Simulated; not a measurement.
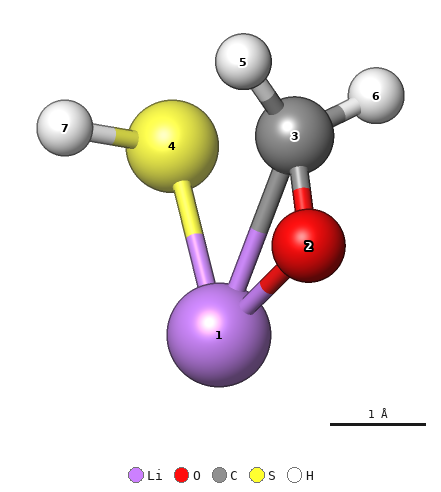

*The input geometry (ball-and-stick view, seen at a tilt; atoms are numbered from 1 in the order of the input). Sticks mark near contacts.*

Bond lengths as drawn: C–H 1.10 Å, C–Li 2.31 Å, C–O 1.29 Å, H–S 1.34 Å, Li–O 1.72 Å and Li–S 2.33 Å.

# Single-point calculation of CH3LiOS

System: CH3LiOS.
Method: RKS wB97M-V/def2-TZVPP.

The geometry was changed on purpose from one at this level: PBE0-D4/def2-TZVP.

### The input
```yaml
crystal:
  periodic: [false, false, false]
  atoms:
    - {symbol: Li, position_ang: [-1.773208, -0.299296, -0.283021]}
    - {symbol: O, position_ang: [-0.940266, 0.528939, 0.979035]}
    - {symbol: C, position_ang: [0.268033, 0.192827, 0.670158]}
    - {symbol: S, position_ang: [0.313950, -0.953306, -1.094349]}
    - {symbol: H, position_ang: [0.963259, 0.983865, 0.352636]}
    - {symbol: H, position_ang: [0.776324, -0.548643, 1.305517]}
    - {symbol: H, position_ang: [0.391908, 0.095614, -1.929976]}
basis:
  gaussian: {orbitals: def2-TZVPP}
hamiltonian: {xc: {name: wB97M-V}}
```

Launch command:
```bash
dft run in.yaml --threads 2 --pin off --events-out ev --progress --plain --max-ram 4352MiB
```

### Output
```
Functional definition: wB97M-V
  name "wB97M-V"
  cite "Mardirossian & Head-Gordon, J. Chem. Phys. 144, 214110 (2016) doi:10.1063/1.4952647"
  cite "Becke, J. Chem. Phys. 107, 8554 (1997) doi:10.1063/1.475007"
  cite "Vydrov & Van Voorhis, J. Chem. Phys. 133, 244103 (2010) doi:10.1063/1.3521275"
  # Of w^i u^j: cxij and so on, Table III.
  parameter omega = 0.3/bohr
  parameter cx = 0.15
  parameter cx01 = 1.007
  parameter cx10 = 0.259
  parameter css00 = 0.443
  parameter css04 = -1.437
  parameter css10 = -4.535
  parameter css20 = -3.390
  parameter css43 = 4.278
  parameter cos00 = 1.000
  parameter cos10 = 1.358
  parameter cos20 = 2.924
  parameter cos21 = -8.812
  parameter cos60 = -1.390
  parameter cos61 = 9.142
  parameter b = 6.0
  parameter c = 0.01
  gx(w, u) = 1 - cx + cx01*u + cx10*w
  gss(w, u) = css00 + css04*u^4 + css10*w + css20*w^2 + css43*w^4*u^3
  gos(w, u) = cos00 + cos10*w + (cos20 + cos21*u)*w^2 + (cos60 + cos61*u)*w^6
  exchange = spin_sum(e_x_unif_sr(omega)*gx(b97_w, b97_u_x)) + cx*exact_x_sr(omega) + exact_x_lr(omega)
  correlation = spin_sum(e_c_pw_mod_same_spin*gss(b97_w, b97_u_same))
      + integral(e_c_pw_mod_opposite_spin*gos(b97_w_opposite, b97_u_opposite)) + vv10(b, c)
944 factors; their error is unknown
237 factors; integrals over basis functions are off by at most 1.8e-5 eV
mean field evaluation 1: about -14168.3371 eV, gradient 5.3e1 eV
mean field evaluation 2: about -14163.6842 eV, gradient 7.6e1 eV
mean field evaluation 4: about -14173.6769 eV, gradient 2.5e0 eV
mean field evaluation 8: about -14173.6956 eV, gradient 4.7e-2 eV
mean field evaluation 16: about -14173.6960 eV, gradient 4.1e-5 eV
mean field -14173.69601427 eV, -520.8737212480 hartree, gradient 4.1e-5 eV, S^2 0.000000; 0 other end points of the search recorded, 0 dependent functions left out
reference -14173.69606977 eV, -520.8737232876 hartree; 18, 18 occupied and 147, 147 virtual orbitals, 944 factors
Total energy: -14173.69606977 eV, -520.8737232876 hartree
```

### Key numbers

| quantity | value |
| --- | --- |
| outcome | converged |
| total energy | −14173.6961 eV |
| SCF solution under orbital rotations | stable |
| hardware | 2 threads of Arm Neoverse V1, 23 GiB of memory available, shared host |
| wall time | 9 s (CPU time 18 s) |
| peak memory | 0.42 GiB |
